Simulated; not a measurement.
**Single-point calculation, with input and output: YbAl$_{2}$Si$_{2}$**

- system: YbAl$_{2}$Si$_{2}$ (P-3m1, 5 atoms in the cell)
- method: DFT, PBE, plane waves, PAW, no spin polarisation

The structure derives from a Materials Project entry.

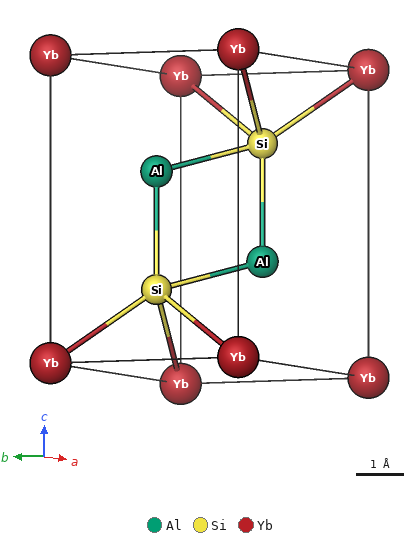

*The input geometry (ball-and-stick view of the cell of the calculation, seen at an oblique angle). An atom can appear more than once, as a periodic image.*

Near neighbours in the periodic cell (some may lie outside the picture): Al has 4 Si at 2.51 to 2.58 Å; Si has 4 Al at 2.51 to 2.58 Å and 3 Yb at 2.95 Å; Yb has 6 Si at 2.95 Å.

Input file
```yaml
crystal:
  lattice:
    - [4.1638421738, 0.0, 0.0]
    - [-2.0819210869, 3.6059930999, 0.0]
    - [0.0, 0.0, 6.7351310029]
  atoms:
    - { symbol: Al, position: [0.6666666667, 0.3333333333, 0.3613752427] }
    - { symbol: Al, position: [0.3333333333, 0.6666666667, 0.6386247573] }
    - { symbol: Si, position: [0.6666666667, 0.3333333333, 0.7451059582] }
    - { symbol: Si, position: [0.3333333333, 0.6666666667, 0.2548940418] }
    - { symbol: Yb, position: [0.0, 0.0, 0.0] }
basis:
  ecutwfc: 420
kpoints:
  mp_grid: { grid: [9, 9, 6], shift: [0.5, 0.5, 0.5] }
hamiltonian:
  xc: pbe
scf:
  occupations: { method: gaussian, width: 0.05 }
output:
  forces: true
  eigenvalues: true
  stress: true
```

Machine: 8 threads of Intel Xeon (Sapphire Rapids), 32 GiB of memory available, shared host.

Launched with:
```bash
dft run input.yaml --threads 8 --pin off --max-ram 14336MiB --backend cpu --events-out ev --progress --plain --runs-dir out
```

Log
```
Warning: crystal.symmetry: narrowed to the stabiliser of the k-point mesh — unitary ops 12 → 4; excluded 8 operations that carry a point of the 9×9×6 mesh (shift [0.5, 0.5, 0.5]) off the mesh (the run samples exactly the mesh kpoints.mp_grid names, as under crystal.symmetry.detect: false, and its converged state has the mesh's symmetry, not the crystal's; ε∞, the Born charges and the force constants of a linear response (`dielectric:` by the response, `phonons.method: dfpt`) are averaged over those of the crystal's operations that the state keeps within a tolerance, where `mesh_tensors`, `unaveraged_element` or `gamma_mean_max_change_ev_ang2` stands beside them; a row that `dielectric.field_direction` solves alone is averaged likewise, with nothing beside; a Γ-centred mesh of equal divisions is mapped onto itself by every operation and keeps the whole group, as does a half-shifted one under kpoints.further_shifts: images)
Engine: dft, x86_64-unknown-linux-gnu
Pseudopotentials: kind: paw
Pseudopotential: Al, paw, valence charge 3, recommended cutoff 420 eV (normal), Al.paw
Pseudopotential: Si, paw, valence charge 4, recommended cutoff 420 eV (normal), Si.paw
Pseudopotential: Yb, paw, valence charge 24, recommended cutoff 420 eV (normal), Yb.paw
Functional definition: PBE
  parameter kappa = 0.804
  parameter beta = 0.06672455060314922
  exchange = pbe_x(kappa = kappa, mu = beta*pi^2/3)
  correlation = pbe_c(beta = beta)
Crystal: 5 atoms, lattice volume = 101.127 Å³
Basis set: ecut = 420 eV, 1985 PW (Γ), exchange–correlation on 60×60×96 points (8 copies of the dense FFT grid, shifted against one another)
Bands: 24, of which v1, the nominal top of the filled ones, is band 19 counted from 1 (18 counted from 0)
Symmetry: 4 space group operations
k-points: 135 of 486
Non-local potential: Al, projectors of the file, l = 0: 2, l = 1: 2, l = 2: 1
Non-local potential: Si, projectors of the file, l = 0: 2, l = 1: 2, l = 2: 2
Non-local potential: Yb, projectors of the file, l = 0: 3, l = 1: 2, l = 2: 2, l = 3: 3
PAW form: soft (Blöchl's): semilocal exchange-correlation on the pseudo side does not see the compensation charge
PAW one-centre angular grid: Al, 110 points (default); XC on 64 Gauss nodes
PAW one-centre angular grid: Si, 110 points (default); XC on 64 Gauss nodes
PAW one-centre angular grid: Yb, 590 points (default); XC on 64 Gauss nodes
Initial density: superposition of atomic densities (neutral atoms: chi_scale 0, normalization atom), corrected by the library's trained network
Initial wavefunctions: pseudopotential atomic-orbital guess
Functional: x = pbe(κ = 0.804, μ = 0.2195149727645171), c = pbe(β = 0.06672455060314922)
SCF iter   1: F=—  HF=-16143.354021 eV  |F-HF|=—  |Δ(HF+E_count)|=         —  Δρ=1.20e-2  dr2=1.58e-1  ethr=1.77e-3  ⟨swp⟩=7.7  Hψ=18783  notcnv=0
preconditioner: auto → Kerker (q_TF=auto, 2.318 Å⁻¹)  [metal: Δε(μ)=0.018 eV  Ē_g=4.798 eV  σ=0.050 eV  W_gap=0.20  n_scr=22 (ndim 8)  ℏωp=20.2 eV  f_vac=0.000  D(μ)=1.33/eV (n_scr^D=2)]
SCF iter   2: F=—  HF=-16143.344523 eV  |F-HF|=—  |Δ(HF+E_count)|=   9.50e-3  Δρ=2.83e-3  dr2=1.08e-2  ethr=4.15e-4  ⟨swp⟩=2.1  Hψ=5531  notcnv=0  defer=43
SCF iter   3: F=—  HF=-16143.342704 eV  |F-HF|=—  |Δ(HF+E_count)|=   1.82e-3  Δρ=9.56e-4  dr2=1.64e-3  ethr=2.83e-5  ⟨swp⟩=2.0  Hψ=4842  notcnv=0  defer=68
SCF iter   4: F=—  HF=-16143.342531 eV  |F-HF|=—  |Δ(HF+E_count)|=   1.74e-4  Δρ=2.62e-4  dr2=7.33e-5  ethr=4.31e-6  ⟨swp⟩=2.2  Hψ=4749  notcnv=0  defer=68
SCF iter   5: F=—  HF=-16143.342575 eV  |F-HF|=—  |Δ(HF+E_count)|=   4.42e-5  Δρ=6.73e-5  dr2=4.20e-6  ethr=1.93e-7  ⟨swp⟩=2.0  Hψ=5690  notcnv=0  defer=68
SCF iter   6: F=—  HF=-16143.342575 eV  |F-HF|=—  |Δ(HF+E_count)|=   4.23e-7  Δρ=3.83e-5  dr2=1.25e-6  ethr=1.11e-8  ⟨swp⟩=2.5  Hψ=5773  notcnv=0  defer=68
SCF iter   7: F=—  HF=-16143.342575 eV  |F-HF|=—  |Δ(HF+E_count)|=   4.34e-7  Δρ=1.65e-5  dr2=4.80e-7  ethr=3.29e-9  ⟨swp⟩=2.5  Hψ=5428  notcnv=0  defer=68
SCF iter   8: F=-16143.342575 eV  HF=-16143.342575 eV  |F-HF|=6.77e-8  |Δ(HF+E_count)|=   2.81e-8  Δρ=5.66e-6  dr2=5.98e-8  ethr=2.63e-10  ⟨swp⟩=8.9  Hψ=20998  notcnv=0
SCF 1 converged in 8 iterations: F = -16143.342575 eV  dr2 = 5.98e-8
  greatest PAW one-centre occupation: 0.997 electrons in one spin orbital (limit 2), on the Yb atom at site 4 (counted from 0), in its partial waves of l = 0
```

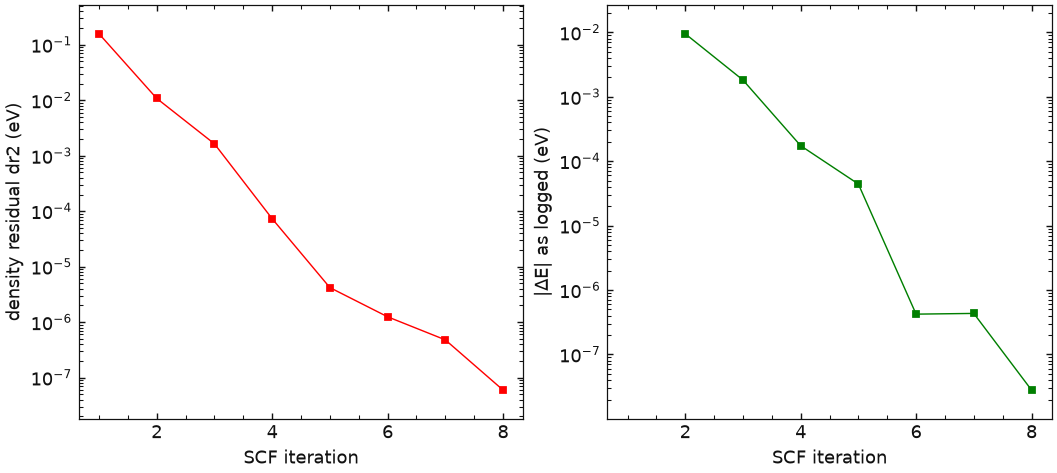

*Convergence of the self-consistent field: density residual dr2 and size of the energy change against the SCF iteration.*

The residual falls at every step.

```
SCF converged after 8 iterations
Free energy (F): -16143.342575 eV
Harris-Foulkes:  -16143.342575 eV  (|F-HF|=6.77e-8)
Internal energy: -16143.340006 eV  (E = F + TS)
E sigma→0 (E₀):  -16143.341290 eV
Entropy (-TS):   -0.002569 eV (-0.514 meV/atom)
Fermi energy:    8.849458 eV
--- Per-component energies (eV) ---
  E_band       = 17.177917
  E_kinetic    = 484.920160
  E_local      = -7867.976999  (includes V_loc(G=0)·N_el)
  E_nonlocal   = 614.747383
  E_hartree    = 3515.719536
  E_xc         = -355.468911
  E_vxc        = -357.875998  (∫ρ·V_xc dr)
  E_paw        = -9309.699296  (= ΣΔE_a)
  E_vpaw       = 111.913897  (= ΣTr[D̂ρ^β])
  E_aug_tail   = 0.000013  (compensation charges beyond the density's cutoff)
  E_ewald      = -3225.581891
  E_smearing   = -0.002569  (= −TS)
  E_closure    = -0.000000  (closes the sum)
  Σ components = -16143.342575   (vs F -16143.342575, Δ=0.00e0)
--- Forces (eV/Å), atoms counted from 1 ---
  atom   1  Al    -0.00241987     0.00139711    -0.00139120
  atom   2  Al     0.00241987    -0.00139711     0.00139120
  atom   3  Si    -0.00340752     0.00196733    -0.00274642
  atom   4  Si     0.00340752    -0.00196733     0.00274642
  atom   5  Yb     0.00000000     0.00000000     0.00000000
  max |Σ_I F_I| component: 6.94e-18 eV/Å
--- Stress (GPa, compression-positive) ---
        0.002677      -0.091678      -0.019420
       -0.091678      -0.103184       0.011212
       -0.019423       0.011214       0.014211
  P = ⅓ Tr σ = -0.0288 GPa (-0.288 kbar)
--- Band table (eV; the first three rows and the last of 135) ---
  k-point 0: bands = ["-42.3998", "-14.8036", "-14.7057", "-14.7035", "-1.7576", "0.5512", "3.5608", "6.3793", "6.9971", "7.8575", "8.1692", "8.3080", "8.5403", "8.5662", "8.5742", "8.6451", "8.7647", "8.9659", "9.1097", "9.9822", "10.4896", "10.8796", "10.9477", "11.1691"]
  k-point 1: bands = ["-42.3998", "-14.8038", "-14.7057", "-14.7035", "-1.6221", "0.1395", "4.2580", "6.4904", "7.0894", "7.4666", "8.0000", "8.0817", "8.5274", "8.5681", "8.5781", "8.6336", "8.6462", "8.7323", "8.8436", "9.7713", "10.5701", "10.8114", "11.1278", "11.1918"]
  k-point 2: bands = ["-42.3998", "-14.8039", "-14.7057", "-14.7035", "-1.4314", "-0.2650", "5.2436", "6.4418", "6.8717", "7.2342", "7.5228", "7.8844", "8.5226", "8.5728", "8.5795", "8.6039", "8.6199", "8.6473", "8.6773", "9.7680", "10.3437", "10.7565", "11.3779", "11.6599"]
  k-point 134: bands = ["-42.3979", "-14.8002", "-14.7854", "-14.7200", "0.0677", "1.0914", "2.9191", "3.2837", "6.0606", "6.3670", "7.5293", "7.7219", "8.4645", "8.5737", "8.5738", "8.5802", "8.5819", "8.6555", "8.7497", "8.7739", "9.7177", "10.3354", "11.0536", "11.7051"]
```

Summary

- outcome: converged
- space group (tolerance 0.01 Å): P-3m1 (164)
- electrons treated: 38
- free energy: −16143.3426 eV
- Fermi energy: 8.849 eV
- gap on the k-point mesh: none (metallic)
- pressure: −0.03 GPa
- largest force (length of the vector): 0.005 eV/Å
- wall time: 2 s (CPU time 14 s)
- peak memory: 0.71 GiB

Notes

Settings chosen away from the usual ones: kpoints.mp_grid.shift set to [0.5, 0.5, 0.5]. Warnings of the run: the k-point mesh lowers the symmetry that the run can use.
